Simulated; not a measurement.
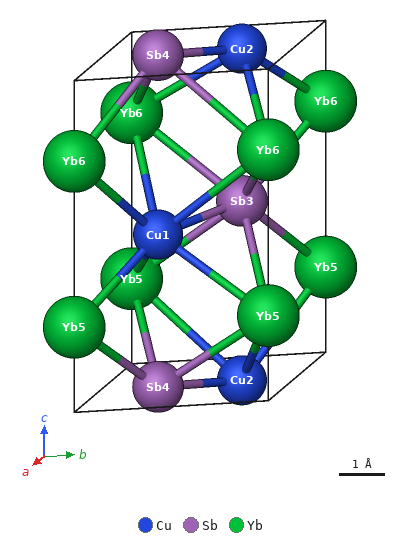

Fig. 1: The input geometry (ball-and-stick view of the cell of the calculation, seen slightly off an axis; atoms are numbered from 1 in the order of the input). An atom can appear more than once, as a periodic image.

**Run report: YbCuSb, single-point calculation (part 1 of 2)**

YbCuSb (P6₃mc, 6 atoms in the cell), computed with DFT PBE, scalar-relativistic, plane waves, PAW, spin-polarised.

The structure derives from a Materials Project entry. It belongs to a series of runs on one base structure; here: started with a moment on Ce or Yb. Figures and captions count atoms from 1; the log counts them from 0 in places.

Input file:
```yaml
crystal:
  lattice:
    - [4.4872581031, -2.9e-09, 0.0]
    - [-2.243629049, 3.886079512, 0.0]
    - [0.0, 0.0, 7.716795927]
  atoms:
    - { symbol: Cu, position: [0.6666666667, 0.3333333333, 0.4756769045] }
    - { symbol: Cu, position: [0.3333333333, 0.6666666667, 0.9756769045] }
    - { symbol: Sb, position: [0.3333333333, 0.6666666667, 0.5166222076] }
    - { symbol: Sb, position: [0.6666666667, 0.3333333333, 0.0166222076] }
    - { symbol: Yb, position: [0.0, 0.0, 0.2567008878], spin: 1.0 }
    - { symbol: Yb, position: [0.0, 0.0, 0.7567008878], spin: 1.0 }
basis:
  ecutwfc: 420
kpoints:
  mp_grid: { grid: [6, 6, 4] }
hamiltonian:
  xc: pbe
scf:
  occupations: { method: gaussian, width: 0.1 }
  lower_state_search: "off"
output:
  forces: true
  stress: true
  eigenvalues: true
  populations: true
  hubbard: { sites: [{ species: Yb, l: f }] }
magnetization:
  spin_polarized: true
```

Run as:
```bash
dft run input.yaml --threads 8 --pin off --max-ram 14336MiB --backend cpu --events-out ev --progress --plain --runs-dir out
```

Output:
```
Yb: projections on atomic orbitals take those of the free atom [Kr 4d10] 4f14 5s2 5p6 5d0 6s2, of charge +0.00 (hamiltonian.pseudopotentials.projection_atoms); the dataset's partial waves leave at most 1.5e-4 of an orbital's norm unspanned inside its sphere
Engine: dft, aarch64-unknown-linux-gnu
Pseudopotentials: kind: paw
Pseudopotential: Cu, paw, valence charge 19, recommended cutoff 420 eV (normal), Cu.paw
Pseudopotential: Sb, paw, valence charge 15, recommended cutoff 420 eV (normal), Sb.paw
Pseudopotential: Yb, paw, valence charge 24, recommended cutoff 420 eV (normal), Yb.paw
Functional definition: PBE
  parameter kappa = 0.804
  parameter beta = 0.06672455060314922
  exchange = pbe_x(kappa = kappa, mu = beta*pi^2/3)
  correlation = pbe_c(beta = beta)
Crystal: 6 atoms, lattice volume = 134.564 Å³
Basis set: ecut = 420 eV, 2623 PW (Γ), exchange–correlation on 60×60×108 points (8 copies of the dense FFT grid, shifted against one another)
Bands: 71, of which v1, the nominal top of the filled ones, is band 58 counted from 1 (57 counted from 0)
Symmetry: 12 space group operations
Space group: P63mc (ITA 186), of the structure as read, at distance tolerance 5.1e-5 Å
Magnetic group: BNS 186.203 (UNI 1433), of the structure as read, at distance tolerance 5.1e-5 Å
k-points: 21 of 144 (time reversal used)
Non-local potential: Cu, projectors of the file, l = 0: 3, l = 1: 2, l = 2: 3, l = 3: 1
Non-local potential: Sb, projectors of the file, l = 0: 2, l = 1: 2, l = 2: 2, l = 3: 2
Non-local potential: Yb, projectors of the file, l = 0: 3, l = 1: 2, l = 2: 2, l = 3: 3
PAW form: soft (Blöchl's): semilocal exchange-correlation on the pseudo side does not see the compensation charge
PAW one-centre angular grid: Cu, 590 points (default); XC on 64 Gauss nodes
PAW one-centre angular grid: Sb, 590 points (default); XC on 64 Gauss nodes
PAW one-centre angular grid: Yb, 590 points (default); XC on 64 Gauss nodes
Initial density: superposition of atomic densities (chi_scale 0.1, normalization cell)
Starting moments: Σ|m| = 2 μB on 2 of 6 sites
Initial wavefunctions: pseudopotential atomic-orbital guess
Functional: x = pbe(κ = 0.804, μ = 0.2195149727645171), c = pbe(β = 0.06672455060314922)
SCF iter   1: F=—  HF=-53815.914000 eV  |F-HF|=—  |Δ(HF+E_count)|=         —  Δρ=1.02e-1 (↑9.30e-2 ↓1.02e-1)  dr2=3.27e1  dr2_m=1.99e0  M=0.059 μB ∫|m|=0.203 μB  β_m=0.30  ethr=3.10e-3  ⟨swp⟩=6.2  Hψ=12790  notcnv=0  defer=7
preconditioner: auto → Resta (q_TF=auto, 2.662 Å⁻¹)  ε∞=6.1  [insulator: Δε(μ)=0.167 eV  Ē_g=13.902 eV  σ=0.100 eV  W_gap=0.57  n_scr=36 (ndim 8)  ℏωp=31.4 eV  f_vac=0.000  D(μ)=1.56/eV (n_scr^D=2)  ε∞_Penn≈6.1]
spin=Collinear: Resta preconditioning applied to the charge; magnetization (m = ρ↑ − ρ↓) channel mixes plain (no charge-response kernel on spin).
SCF iter   2: F=—  HF=-53816.212771 eV  |F-HF|=—  |Δ(HF+E_count)|=   2.99e-1  Δρ=1.35e-1 (↑5.86e-2 ↓1.35e-1)  dr2=4.26e1  dr2_m=2.42e0  M=2.505 μB ∫|m|=2.569 μB  β_m=1.00  ethr=3.10e-3  ⟨swp⟩=4.0  Hψ=8531  notcnv=0  defer=245
preconditioner: auto → Kerker (q_TF=auto, 2.662 Å⁻¹)  [metal: Δε(μ)=0.010 eV  Ē_g=14.153 eV  σ=0.100 eV  W_gap=0.05  n_scr=36 (ndim 8)  ℏωp=31.4 eV  f_vac=0.000  D(μ)=38.13/eV (n_scr^D=844)]
spin=Collinear: Kerker preconditioning applied to the charge; magnetization (m = ρ↑ − ρ↓) channel mixes plain (no charge-response kernel on spin).
SCF iter   3: F=—  HF=-53815.360891 eV  |F-HF|=—  |Δ(HF+E_count)|=   8.52e-1  Δρ=1.07e-1 (↑3.71e-2 ↓1.07e-1)  dr2=5.61e0  dr2_m=6.17e0  M=0.023 μB ∫|m|=0.203 μB  β_m=0.30  ethr=3.10e-3  ⟨swp⟩=3.9  Hψ=7598  notcnv=0  defer=198
SCF iter   4: F=—  HF=-53813.185354 eV  |F-HF|=—  |Δ(HF+E_count)|=    2.18e0  Δρ=6.73e-2 (↑3.23e-2 ↓6.73e-2)  dr2=1.79e0  dr2_m=2.95e0  M=0.025 μB ∫|m|=0.202 μB  β_m=0.30  ethr=3.10e-3  ⟨swp⟩=3.3  Hψ=6181  notcnv=0  defer=246
SCF iter   5: F=—  HF=-53813.623048 eV  |F-HF|=—  |Δ(HF+E_count)|=   4.38e-1  Δρ=4.61e-2 (↑4.61e-2 ↓4.49e-2)  dr2=1.03e1  dr2_m=8.76e-4  M=1.115 μB ∫|m|=1.282 μB  β_m=1.00  ethr=1.54e-3  ⟨swp⟩=3.8  Hψ=6509  notcnv=0  defer=252
SCF iter   6: F=—  HF=-53813.221514 eV  |F-HF|=—  |Δ(HF+E_count)|=   4.02e-1  Δρ=4.61e-2 (↑2.18e-2 ↓4.61e-2)  dr2=7.04e-1  dr2_m=1.41e0  M=0.019 μB ∫|m|=0.195 μB  β_m=0.30  ethr=1.54e-3  ⟨swp⟩=3.0  Hψ=5072  notcnv=0  defer=226
SCF iter   7: F=—  HF=-53813.266440 eV  |F-HF|=—  |Δ(HF+E_count)|=   4.49e-2  Δρ=3.53e-2 (↑1.53e-2 ↓3.53e-2)  dr2=6.48e-1  dr2_m=7.31e-1  M=0.020 μB ∫|m|=0.152 μB  β_m=0.30  ethr=6.07e-4  ⟨swp⟩=2.0  Hψ=5260  notcnv=0  defer=245
SCF iter   8: F=—  HF=-53813.240977 eV  |F-HF|=—  |Δ(HF+E_count)|=   2.55e-2  Δρ=2.52e-2 (↑1.02e-2 ↓2.52e-2)  dr2=3.32e-1  dr2_m=3.72e-1  M=0.022 μB ∫|m|=0.130 μB  β_m=0.30  ethr=5.58e-4  ⟨swp⟩=1.3  Hψ=2787  notcnv=0  defer=245
Mixer restart at iter 8: flushing history
spin-set hold released at iteration 8 (site moments contracting): the magnetisation degrees of freedom join the quasi-Newton model from the next iteration; the mixer history was flushed
SCF iter   9: F=—  HF=-53813.316277 eV  |F-HF|=—  |Δ(HF+E_count)|=   7.53e-2  Δρ=1.94e-2 (↑1.94e-2 ↓1.23e-2)  dr2=1.16e0  dr2_m=1.59e-2  M=0.288 μB ∫|m|=0.412 μB  β_m=0.25  ethr=2.86e-4  ⟨swp⟩=3.0  Hψ=5701  notcnv=0  defer=245
SCF iter  10: F=—  HF=-53813.249916 eV  |F-HF|=—  |Δ(HF+E_count)|=   6.64e-2  Δρ=2.03e-2 (↑5.50e-3 ↓2.03e-2)  dr2=2.95e-1  dr2_m=2.01e-1  M=0.014 μB ∫|m|=0.100 μB  β_m=0.14  ethr=2.86e-4  ⟨swp⟩=2.7  Hψ=5609  notcnv=0  defer=230
SCF iter  11: F=—  HF=-53813.228304 eV  |F-HF|=—  |Δ(HF+E_count)|=   2.16e-2  Δρ=1.44e-2 (↑5.29e-3 ↓1.44e-2)  dr2=1.15e-1  dr2_m=1.18e-1  M=0.031 μB ∫|m|=0.107 μB  β_m=0.12  ethr=2.54e-4  ⟨swp⟩=1.6  Hψ=2903  notcnv=0  defer=230
SCF iter  12: F=—  HF=-53813.221335 eV  |F-HF|=—  |Δ(HF+E_count)|=   6.97e-3  Δρ=5.92e-3 (↑4.38e-3 ↓5.92e-3)  dr2=5.85e-3  dr2_m=3.25e-2  M=0.049 μB ∫|m|=0.101 μB  β_m=0.35  ethr=9.89e-5  ⟨swp⟩=1.8  Hψ=3692  notcnv=0  defer=230
SCF iter  13: F=—  HF=-53813.226107 eV  |F-HF|=—  |Δ(HF+E_count)|=   4.77e-3  Δρ=2.15e-3 (↑1.52e-3 ↓2.15e-3)  dr2=1.39e-2  dr2_m=1.67e-4  M=0.014 μB ∫|m|=0.032 μB  β_m=0.67  ethr=5.05e-6  ⟨swp⟩=2.4  Hψ=5825  notcnv=0  defer=234
SCF iter  14: F=—  HF=-53813.225639 eV  |F-HF|=—  |Δ(HF+E_count)|=   4.69e-4  Δρ=2.04e-3 (↑5.33e-4 ↓2.04e-3)  dr2=7.66e-3  dr2_m=7.98e-4  M=-0.012 μB ∫|m|=0.017 μB  β_m=0.64  ethr=5.05e-6  ⟨swp⟩=1.4  Hψ=2877  notcnv=0  defer=234
SCF iter  15: F=—  HF=-53813.224919 eV  |F-HF|=—  |Δ(HF+E_count)|=   7.19e-4  Δρ=6.82e-4 (↑6.82e-4 ↓5.61e-4)  dr2=7.43e-5  dr2_m=4.47e-4  M=-0.011 μB ∫|m|=0.015 μB  β_m=0.71  ethr=5.05e-6  ⟨swp⟩=2.2  Hψ=4318  notcnv=0  defer=234
SCF iter  16: F=—  HF=-53813.225032 eV  |F-HF|=—  |Δ(HF+E_count)|=   1.13e-4  Δρ=2.30e-4 (↑2.30e-4 ↓1.72e-4)  dr2=2.17e-4  dr2_m=1.39e-6  M=-0.001 μB ∫|m|=0.002 μB  β_m=0.86  ethr=6.40e-8  ⟨swp⟩=2.4  Hψ=5574  notcnv=0  defer=234
SCF iter  17: F=—  HF=-53813.225020 eV  |F-HF|=—  |Δ(HF+E_count)|=   1.19e-5  Δρ=2.80e-4 (↑4.53e-5 ↓2.80e-4)  dr2=9.35e-5  dr2_m=3.00e-5  M=0.003 μB ∫|m|=0.005 μB  β_m=0.68  ethr=6.40e-8  ⟨swp⟩=1.2  Hψ=2865  notcnv=0  defer=234
SCF iter  18: F=—  HF=-53813.225016 eV  |F-HF|=—  |Δ(HF+E_count)|=   4.83e-6  Δρ=1.17e-4 (↑1.17e-4 ↓3.34e-5)  dr2=2.50e-5  dr2_m=2.67e-6  M=0.001 μB ∫|m|=0.001 μB  β_m=0.84  ethr=6.40e-8  ⟨swp⟩=2.0  Hψ=4017  notcnv=0  defer=234
SCF iter  19: F=—  HF=-53813.225006 eV  |F-HF|=—  |Δ(HF+E_count)|=   9.77e-6  Δρ=4.82e-5 (↑4.82e-5 ↓7.03e-6)  dr2=3.38e-6  dr2_m=6.29e-7  M=0.000 μB ∫|m|=0.001 μB  β_m=0.92  ethr=2.15e-8  ⟨swp⟩=1.6  Hψ=2844  notcnv=0  defer=234
SCF iter  20: F=—  HF=-53813.225006 eV  |F-HF|=—  |Δ(HF+E_count)|=   1.16e-7  Δρ=9.16e-6 (↑9.16e-6 ↓4.38e-6)  dr2=2.33e-7  dr2_m=9.98e-9  M=0.000 μB ∫|m|=0.000 μB  β_m=0.85  ethr=2.91e-9  ⟨swp⟩=1.9  Hψ=3479  notcnv=0  defer=234
SCF iter  21: F=—  HF=-53813.225006 eV  |F-HF|=—  |Δ(HF+E_count)|=   7.81e-9  Δρ=7.68e-6 (↑7.68e-6 ↓4.81e-6)  dr2=1.64e-7  dr2_m=4.23e-9  M=-0.000 μB ∫|m|=0.000 μB  β_m=0.77  ethr=8.62e-11  ⟨swp⟩=12.7  Hψ=17327  notcnv=0
iter 22 did not close the SCF: its close was put off for a magnetic moment that had not settled (scf_convergence_deferred on its scf_iter line)
SCF iter  22: F=-53813.225006 eV  HF=-53813.225006 eV  |F-HF|=4.02e-9  |Δ(HF+E_count)|=   1.42e-8  Δρ=1.97e-6 (↑1.97e-6 ↓6.65e-7)  dr2=4.12e-9  dr2_m=1.15e-9  M=-0.000 μB ∫|m|=0.000 μB  β_m=0.78  ethr=8.62e-11  ⟨swp⟩=3.4  Hψ=11176  notcnv=0
iter 23 did not close the SCF: its close was put off for a magnetic moment that had not settled (scf_convergence_deferred on its scf_iter line)
SCF iter  23: F=-53813.225006 eV  HF=-53813.225006 eV  |F-HF|=2.33e-9  |Δ(HF+E_count)|=  7.28e-11  Δρ=8.88e-7 (↑2.31e-7 ↓8.88e-7)  dr2=1.73e-9  dr2_m=1.82e-10  M=-0.000 μB ∫|m|=0.000 μB  β_m=0.74  ethr=3.55e-12  ⟨swp⟩=2.4  Hψ=9552  notcnv=0
SCF iter  24: F=-53813.225006 eV  HF=-53813.225006 eV  |F-HF|=9.60e-10  |Δ(HF+E_count)|=  4.37e-11  Δρ=5.38e-7 (↑2.24e-7 ↓5.38e-7)  dr2=7.31e-10  dr2_m=3.81e-11  M=-0.000 μB ∫|m|=0.000 μB  ethr=1.49e-12  ⟨swp⟩=1.9  Hψ=7329  notcnv=0
WARN: the starting moments were not kept: the SCF closed with an absolute magnetisation of 1.3e-5 μB, where they sum to 2 μB in size (2 sites). That is at most 0.1 of that sum. Measured as dr2_m measures the in/out step, that magnetisation stands 5.2e-11 eV from none, at or under the dr2_threshold of 1.0e-7 eV: it is no larger than a step whose dr2_m would equal this threshold. The system may hold no moment; this SCF shows only that its start led to no more than that. To try another start: raise the starting moments (crystal.atoms[].spin, magnetization.per_species, magnetization.initial_magnetization, or on a non-collinear deck that types none of these the spinor_matrix: blocks that start its atoms; where the total moment is fixed, keep their sum and leave initial_magnetization as it is; typed ones take the place of any that the run laid by itself, positive ones on a crystal's lanthanoids without a Hubbard term where scf.initial_density.shell_occupations: [] is typed) or, if the notice of its spin-set hold's release reads "site moments contracting" or "site moments show no strong build", lengthen the hold (scf.mixing.spin_hold: { on: { confirm: 4 } }). Each may lead to a state that holds a moment. A second SCF, from the converged charge density, with the starting moments and any scf.initial_density.shell_occupations laid on it anew, would have followed, and was not run: the deck does not ask for one (magnetization.retry_lost_moments is false, the default). To let it run, set magnetization.retry_lost_moments: true and run the deck again, where that key's refused combinations let it; where memory then withholds it, that run's warning says so.
SCF 1 converged in 24 iterations: F = -53813.225006 eV  dr2 = 7.31e-10
  greatest PAW one-centre occupation: 1.000 electrons in one spin orbital (limit 2), on the Cu atom at site 1 (counted from 0), in its partial waves of l = 0
```

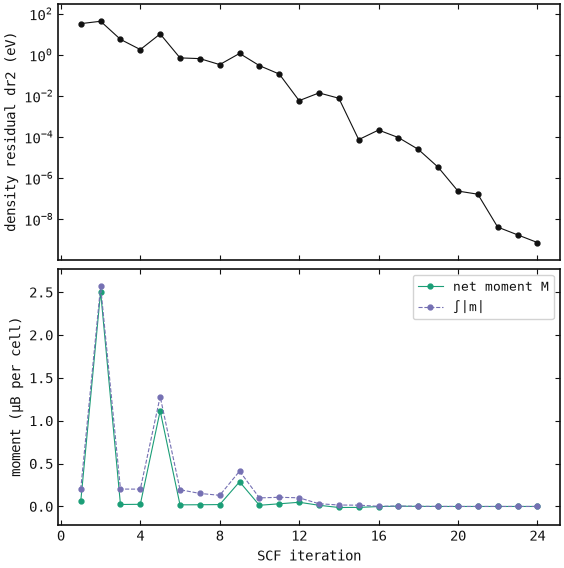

Fig. 2: Convergence of the self-consistent field: density residual dr2 and magnetic moment against the SCF iteration. The residual falls unevenly and jumps up by a factor of two or more 4 times on the way down. The net moment goes from 0.1 to 0.0 μB per cell, with excursions between 0.0 and 2.5 on the way, and ∫|m| falls to zero.

Time and hardware: the PBE single point behind this (6 atoms in its input) needed 19 s (wall time) on 8 threads of Arm Neoverse V1, with a peak memory of 0.9 GiB. The host was shared, so the time is rough. The program was a development build.
